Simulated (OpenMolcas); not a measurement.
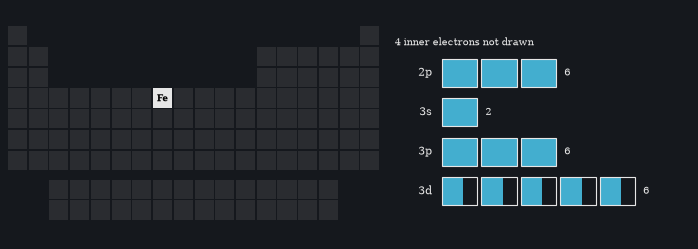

Left, the place of iron in the periodic table; right, the outer shells of the leading configuration of the lowest level: a box for each of the 2l + 1 orbitals, shaded by the share of the shell that is filled, with the electron count at the right.

**Multiconfigurational calculation: Fe²⁺ (part 1 of 2)**

- system: Fe²⁺, among 5 point charges of −2 e at 1.75 Å, square pyramid (C4v), axial distortion 0.79, whose field is part of the energies.
- method: state-averaged CASSCF, active space 6 electrons in the shell 3d, basis ANO-RCC-VTZP, DKH2 scalar Hamiltonian, spin-orbit coupling by RASSI with atomic mean-field integrals (OpenMolcas)

The input:
```
&GATEWAY
Coord
1

Fe 0.0 0.0 0.0
Basis=ANO-RCC-VTZP
Group=NoSym
NoMove
AngMom=0.0 0.0 0.0
AMFI
XField
5 Angstrom 0
1.750000 0.000000 0.000000 -2.000000
0.000000 1.750000 0.000000 -2.000000
-1.750000 0.000000 0.000000 -2.000000
0.000000 -1.750000 0.000000 -2.000000
0.000000 0.000000 1.382500 -2.000000
&SEWARD
&RASSCF
FileOrb=start.orb
Symmetry=1
Spin=5
nActEl=6 0 0
Inactive=9
Ras2=5
CIRoot=5 5 1
SDav=5
CIMx=300
Iter=120 100
PrWF=0.3
OrbListing=Nothing
MaxOrb=0
SupSym
1
15 10 11 12 13 14 27 28 29 30 31 32 33 34 35 36
LevShft=1.5
>>> COPY $Project.JobIph JOB001
&RASSCF
FileOrb=start.orb
Symmetry=1
Spin=3
nActEl=6 0 0
Inactive=9
Ras2=5
CIRoot=45 45 1
SDav=45
CIMx=300
Iter=120 100
PrWF=0.3
OrbListing=Nothing
MaxOrb=0
SupSym
1
15 10 11 12 13 14 27 28 29 30 31 32 33 34 35 36
>>> COPY $Project.JobIph JOB002
&RASSCF
FileOrb=start.orb
Symmetry=1
Spin=1
nActEl=6 0 0
Inactive=9
Ras2=5
CIRoot=50 50 1
SDav=50
CIMx=300
Iter=120 100
PrWF=0.3
OrbListing=Nothing
MaxOrb=0
SupSym
1
15 10 11 12 13 14 27 28 29 30 31 32 33 34 35 36
>>> COPY $Project.JobIph JOB003
&RASSI
NrOfJobIphs=3 5 45 50
1 2 3 4 5
1 2 3 4 5 6 7 8 9 10 11 12 13 14 15 16 17 18 19 20 21 22 23 24 25 26 27
28 29 30 31 32 33 34 35 36 37 38 39 40 41 42 43 44 45
1 2 3 4 5 6 7 8 9 10 11 12 13 14 15 16 17 18 19 20 21 22 23 24 25 26 27
28 29 30 31 32 33 34 35 36 37 38 39 40 41 42 43 44 45 46 47 48 49 50
IphNames
JOB001
JOB002
JOB003
EJob
SpinOrbit
DIPRint=1.0
SOCoupling=1000.0
Subsets=2
Property=9
'ANGMOM' 1 'ANGMOM' 2 'ANGMOM' 3 'MLTPL  1' 1 'MLTPL  1' 2 'MLTPL  1' 3
'AMFI' 1 'AMFI' 2 'AMFI' 3
SOProperty=3
'ANGMOM' 1 'ANGMOM' 2 'ANGMOM' 3
```

The file start.orb holds starting orbitals from an earlier step. A driver script formed the levels outside the program, from RASSI's spin-orbit matrix and the active-space energies, averaged over the components of each term or state.

Hardware: 1 thread of AMD EPYC (Zen 3), 10 GiB of memory available, shared host.

Launched with:
```bash
OMP_NUM_THREADS=1 MOLCAS_MEM=1689 MOLCAS_PROJECT=a pymolcas a.inp > a.log  # once for each step of the input, in one work folder
```

The program's output (extracts):
```
--- SEWARD ---
Basis set label: FE.ANO-RCC...6S5P3D2F1G.

      Electronic valence basis set:
      ------------------
      Associated Effective Charge  26.000000 au
      Associated Actual Charge     26.000000 au
      Nuclear Model: Point charge

      Shell  nPrim  nBasis  Cartesian Spherical Contaminant
         s      21       6        X
         p      15       5        X
         d      10       3                 X
         f       6       2                 X
         g       4       1                 X
                  Relativistic Douglas-Kroll-Hess integrals:
                    - DKH order of Hamiltonian: 2
                    - DKH order of Properties : 0
                  Atomic mean-field integrals
--- RASSCF ---
Wave function specifications:
      -----------------------------

      Number of closed shell electrons          18
      Number of electrons in active shells       6
      Max number of holes in RAS1 space          0
      Max nr of electrons in RAS3 space          0
      Number of inactive orbitals                9
      Number of active orbitals                  5
      Number of secondary orbitals              45
      Spin quantum number                      2.0
      State symmetry                             1
Orbital specifications:
      -----------------------

      Symmetry species                           1
                                                 a
      Frozen orbitals                            0
      Inactive orbitals                          9
      Active orbitals                            5
      RAS1 orbitals                              0
      RAS2 orbitals                              5
      RAS3 orbitals                              0
      Secondary orbitals                        45
      Deleted orbitals                           0
      Number of basis functions                 59
      Number of CSFs                             5
      Number of root(s) required                 5
      Iter CI   SX   CI       RASSCF       Energy    max ROT     max BLB   max BLB  Level Ln srch  Step   QN
          iter iter root      energy       change     param      element    value   shift minimum  type update
 Nr of preliminary CI iterations:   1
      Total energies have been shifted. Add                -1000.00 au
        1   1   14    0  -276.89505261    0.00E+00  -1.01E-01*  14  31 1  1.95E-01*  0.45   0.00    SX    NO
        2   1   15    0  -276.93599158   -4.09E-02* -6.86E-02    7  21 1  9.57E-02*  0.51   0.00    SX    NO
        3   1   14    0  -276.95087074   -1.49E-02* -3.50E-02    9  23 1 -6.11E-02*  0.43   0.00    SX    NO
        4   1   14    0  -276.95674867   -5.88E-03*  3.26E-02   11  28 1 -3.19E-02*  0.44   0.00    SX    NO
        5   1   14    0  -276.95920082   -2.45E-03*  1.58E-02    9  23 1 -2.83E-02*  0.41   0.91    QN   YES
        6   1   13    0  -276.96058188   -1.38E-03* -1.53E-02    9  23 1 -1.29E-02*  0.40   2.03    LS   YES
        7   1   12    0  -276.96105803   -4.76E-04* -9.38E-03   10  27 1  6.17E-03*  0.40   1.07    QN   YES
        8   1   12    0  -276.96122623   -1.68E-04* -1.35E-02   10  27 1  4.33E-03*  0.39   2.50    LS   YES
        9   1   12    0  -276.96132492   -9.87E-05*  3.16E-03   12  29 1 -2.17E-03*  0.39   1.06    QN   YES
       10   1   11    0  -276.96134276   -1.78E-05* -8.90E-04   12  29 1 -6.53E-04*  0.39   1.22    QN   YES
       11   1    9    0  -276.96134450   -1.74E-06*  2.03E-04   14  31 1  2.08E-04*  0.39   1.14    QN   YES
       12   1    7    0  -276.96134458   -7.67E-08*  2.98E-05   14  31 1  3.25E-05   0.39   1.11    QN   YES
       13   1    6    0  -276.96134458   -2.66E-09   7.40E-06   14  36 1 -6.60E-06   0.39   1.19    QN   YES
      Convergence after 13 iterations
       14   1    6    0  -276.96134458   -1.89E-10   7.40E-06   14  36 1 -1.32E-06   0.39   1.19    QN   YES
      Natural orbitals and occupation numbers for root  1
      sym 1:   1.000000   1.000000   1.000000   2.000000   1.000000
      Natural orbitals and occupation numbers for root  2
      sym 1:   2.000000   1.000000   1.000000   1.000000   1.000000
      Natural orbitals and occupation numbers for root  3
      sym 1:   2.000000   1.000000   1.000000   1.000000   1.000000
::    RASSCF root number  1 Total energy:  -1276.99911398
::    RASSCF root number  2 Total energy:  -1276.99911398
::    RASSCF root number  3 Total energy:  -1276.96457448
::    RASSCF root number  4 Total energy:  -1276.92330830
::    RASSCF root number  5 Total energy:  -1276.92061215
--- RASSCF ---
Wave function specifications:
      -----------------------------

      Number of closed shell electrons          18
      Number of electrons in active shells       6
      Max number of holes in RAS1 space          0
      Max nr of electrons in RAS3 space          0
      Number of inactive orbitals                9
      Number of active orbitals                  5
      Number of secondary orbitals              45
      Spin quantum number                      1.0
      State symmetry                             1
Orbital specifications:
      -----------------------

      Symmetry species                           1
                                                 a
      Frozen orbitals                            0
      Inactive orbitals                          9
      Active orbitals                            5
      RAS1 orbitals                              0
      RAS2 orbitals                              5
      RAS3 orbitals                              0
      Secondary orbitals                        45
      Deleted orbitals                           0
      Number of basis functions                 59
      Number of CSFs                            45
      Number of root(s) required                45
      Iter CI   SX   CI       RASSCF       Energy    max ROT     max BLB   max BLB  Level Ln srch  Step   QN
          iter iter root      energy       change     param      element    value   shift minimum  type update
 Nr of preliminary CI iterations:   1
      Total energies have been shifted. Add                -1000.00 au
        1   1   22    0  -276.81598965    0.00E+00  -9.49E-02   14  31 1 -1.84E-02*  0.00   0.00    SX    NO
        2   1   20    0  -276.79655897    1.94E-02*  1.71E-01*   9  23 1 -9.73E-02*  0.00   0.00    SX    NO
        3   1   34    0  -276.77642516    2.01E-02*  4.75E-01*   9  23 1  1.86E-01*  0.00   0.00    SX    NO
        4   1   14    0  -276.10272298    6.74E-01*  3.33E-01*   9  23 1 -5.93E-01*  0.00   0.00    SX    NO
        5   1   18    0  -276.61113013   -5.08E-01*  3.98E-02    9  23 1  5.00E-01*  0.00   0.73    QN   YES
        6   1   19    0  -276.77464292   -1.64E-01*  1.15E-01*   9  23 1  1.41E-01*  0.00   1.34    QN   YES
        7   1   21    0  -276.81260042   -3.80E-02* -4.60E-02    9  23 1  5.91E-02*  0.00   1.18    QN   YES
        8   1   21    0  -276.81630023   -3.70E-03* -3.14E-02   13  30 1  2.45E-02*  0.00   0.81    QN   YES
        9   1   22    0  -276.81711573   -8.15E-04*  1.64E-02   13  35 1 -6.39E-03*  0.00   0.77    QN   YES
       10   1   19    0  -276.81726920   -1.53E-04*  3.04E-03    9  23 1 -3.14E-03*  0.00   0.73    QN   YES
       11   1   17    0  -276.81730167   -3.25E-05* -1.48E-03   13  35 1  6.41E-04*  0.00   1.21    QN   YES
       12   1   13    0  -276.81730354   -1.87E-06* -2.34E-04   13  35 1 -1.21E-04*  0.00   0.84    QN   YES
       13   1   10    0  -276.81730361   -6.74E-08*  4.80E-06    9  23 1 -5.65E-06   0.00   0.98    QN   YES
       14   1    5    0  -276.81730361   -6.28E-11   1.33E-06   11  34 1  7.39E-07   0.00   0.90    QN   YES
      Convergence after 14 iterations
       15   1    5    0  -276.81730361   -2.27E-12   1.33E-06    7  21 1 -1.15E-07   0.00   0.90    QN   YES
      Natural orbitals and occupation numbers for root  1
      sym 1:   1.837839   1.100932   0.144801   1.890333   1.026095
      Natural orbitals and occupation numbers for root  2
      sym 1:   1.837839   1.890333   1.026095   1.100932   0.144801
      Natural orbitals and occupation numbers for root  3
      sym 1:   1.023490   1.942656   0.070316   1.942656   1.020882
::    RASSCF root number  1 Total energy:  -1276.90945244
::    RASSCF root number  2 Total energy:  -1276.90945244
::    RASSCF root number  3 Total energy:  -1276.90926369
::    RASSCF root number  4 Total energy:  -1276.90136375
::    RASSCF root number  5 Total energy:  -1276.90136375
::    RASSCF root number  6 Total energy:  -1276.89617033
::    RASSCF root number  7 Total energy:  -1276.89227091
::    RASSCF root number  8 Total energy:  -1276.89227091
::    RASSCF root number  9 Total energy:  -1276.88315733
::    RASSCF root number 10 Total energy:  -1276.87799850
::    RASSCF root number 11 Total energy:  -1276.87416955
::    RASSCF root number 12 Total energy:  -1276.87416955
::    RASSCF root number 13 Total energy:  -1276.86818982
::    RASSCF root number 14 Total energy:  -1276.86662673
::    RASSCF root number 15 Total energy:  -1276.86662673
::    RASSCF root number 16 Total energy:  -1276.86128437
::    RASSCF root number 17 Total energy:  -1276.85581413
::    RASSCF root number 18 Total energy:  -1276.85232583
::    RASSCF root number 19 Total energy:  -1276.85232583
::    RASSCF root number 20 Total energy:  -1276.84850869
::    RASSCF root number 21 Total energy:  -1276.84364429
::    RASSCF root number 22 Total energy:  -1276.83752159
::    RASSCF root number 23 Total energy:  -1276.82769275
::    RASSCF root number 24 Total energy:  -1276.82738143
::    RASSCF root number 25 Total energy:  -1276.82664363
::    RASSCF root number 26 Total energy:  -1276.82664363
::    RASSCF root number 27 Total energy:  -1276.81875841
::    RASSCF root number 28 Total energy:  -1276.80915731
::    RASSCF root number 29 Total energy:  -1276.80737117
::    RASSCF root number 30 Total energy:  -1276.80737117
--- RASSCF ---
Wave function specifications:
      -----------------------------

      Number of closed shell electrons          18
      Number of electrons in active shells       6
      Max number of holes in RAS1 space          0
      Max nr of electrons in RAS3 space          0
      Number of inactive orbitals                9
      Number of active orbitals                  5
      Number of secondary orbitals              45
      Spin quantum number                      0.0
      State symmetry                             1
Orbital specifications:
      -----------------------

      Symmetry species                           1
                                                 a
      Frozen orbitals                            0
      Inactive orbitals                          9
      Active orbitals                            5
      RAS1 orbitals                              0
      RAS2 orbitals                              5
      RAS3 orbitals                              0
      Secondary orbitals                        45
      Deleted orbitals                           0
      Number of basis functions                 59
      Number of CSFs                            50
      Number of root(s) required                50
      Iter CI   SX   CI       RASSCF       Energy    max ROT     max BLB   max BLB  Level Ln srch  Step   QN
          iter iter root      energy       change     param      element    value   shift minimum  type update
 Nr of preliminary CI iterations:   1
      Total energies have been shifted. Add                -1000.00 au
        1   1   16    0  -276.74593105    0.00E+00  -3.63E-02   10  27 1 -9.65E-03*  0.00   0.00    SX    NO
        2   1   19    0  -276.74305096    2.88E-03* -9.63E-02    9  23 1 -3.94E-02*  0.00   0.00    SX    NO
        3   1   32    0  -276.73041305    1.26E-02*  3.65E-01*   9  23 1  9.87E-02*  0.00   0.00    SX    NO
        4   1   14    0  -276.32216323    4.08E-01*  3.00E-01*   9  23 1 -4.34E-01*  0.00   0.00    SX    NO
        5   1   21    0  -276.58456709   -2.62E-01* -7.78E-02    9  23 1  4.58E-01*  0.00   0.65    QN   YES
        6   1   18    0  -276.71697875   -1.32E-01*  9.55E-02    9  23 1  1.13E-01*  0.00   1.16    QN   YES
        7   1   21    0  -276.74437312   -2.74E-02*  3.35E-02    9  23 1  3.51E-02*  0.00   1.12    QN   YES
        8   1   18    0  -276.74597230   -1.60E-03* -1.96E-02   13  30 1  1.30E-02*  0.00   0.89    QN   YES
        9   1   21    0  -276.74613458   -1.62E-04* -1.08E-02   13  35 1 -3.37E-03*  0.00   0.62    QN   YES
       10   1   18    0  -276.74624204   -1.07E-04*  1.44E-03    9  23 1 -1.62E-03*  0.00   0.80    QN   YES
       11   1   16    0  -276.74625094   -8.90E-06* -6.06E-04   13  30 1  3.36E-04*  0.00   1.34    QN   YES
       12   1   11    0  -276.74625157   -6.25E-07*  4.63E-05   13  30 1 -2.66E-05   0.00   0.92    QN   YES
       13   1    6    0  -276.74625157   -4.31E-09  -1.32E-06    7  22 1 -1.05E-06   0.00   0.98    QN   YES
      Convergence after 13 iterations
       14   1    6    0  -276.74625157   -4.55E-12  -1.32E-06    9  23 1 -2.13E-07   0.00   0.98    QN   YES
      Natural orbitals and occupation numbers for root  1
      sym 1:   1.888227   1.947513   0.100437   1.947513   0.116309
      Natural orbitals and occupation numbers for root  2
      sym 1:   1.912651   1.973940   0.998697   1.012204   0.102507
      Natural orbitals and occupation numbers for root  3
      sym 1:   1.912651   1.012204   0.102507   1.973940   0.998697
::    RASSCF root number  1 Total energy:  -1276.87173428
::    RASSCF root number  2 Total energy:  -1276.86663660
::    RASSCF root number  3 Total energy:  -1276.86663660
::    RASSCF root number  4 Total energy:  -1276.86041119
::    RASSCF root number  5 Total energy:  -1276.85089910
::    RASSCF root number  6 Total energy:  -1276.85089910
::    RASSCF root number  7 Total energy:  -1276.83749328
::    RASSCF root number  8 Total energy:  -1276.83350943
::    RASSCF root number  9 Total energy:  -1276.82809059
::    RASSCF root number 10 Total energy:  -1276.82291197
::    RASSCF root number 11 Total energy:  -1276.82291197
::    RASSCF root number 12 Total energy:  -1276.82138040
::    RASSCF root number 13 Total energy:  -1276.81582213
::    RASSCF root number 14 Total energy:  -1276.81356076
::    RASSCF root number 15 Total energy:  -1276.81356076
::    RASSCF root number 16 Total energy:  -1276.81019396
::    RASSCF root number 17 Total energy:  -1276.80899506
::    RASSCF root number 18 Total energy:  -1276.79360325
::    RASSCF root number 19 Total energy:  -1276.79320576
::    RASSCF root number 20 Total energy:  -1276.79320576
::    RASSCF root number 21 Total energy:  -1276.79112103
::    RASSCF root number 22 Total energy:  -1276.78749176
::    RASSCF root number 23 Total energy:  -1276.78653223
::    RASSCF root number 24 Total energy:  -1276.78294067
::    RASSCF root number 25 Total energy:  -1276.78294067
::    RASSCF root number 26 Total energy:  -1276.76870632
::    RASSCF root number 27 Total energy:  -1276.76221244
::    RASSCF root number 28 Total energy:  -1276.75237048
::    RASSCF root number 29 Total energy:  -1276.74279719
::    RASSCF root number 30 Total energy:  -1276.74258886
```

(Continued in part 2.) Outcome of the run: converged.

Run time: the OpenMolcas run behind this took 63 s of wall time on one thread of AMD EPYC 7R43 (Zen 3). The machine was shared with other jobs.
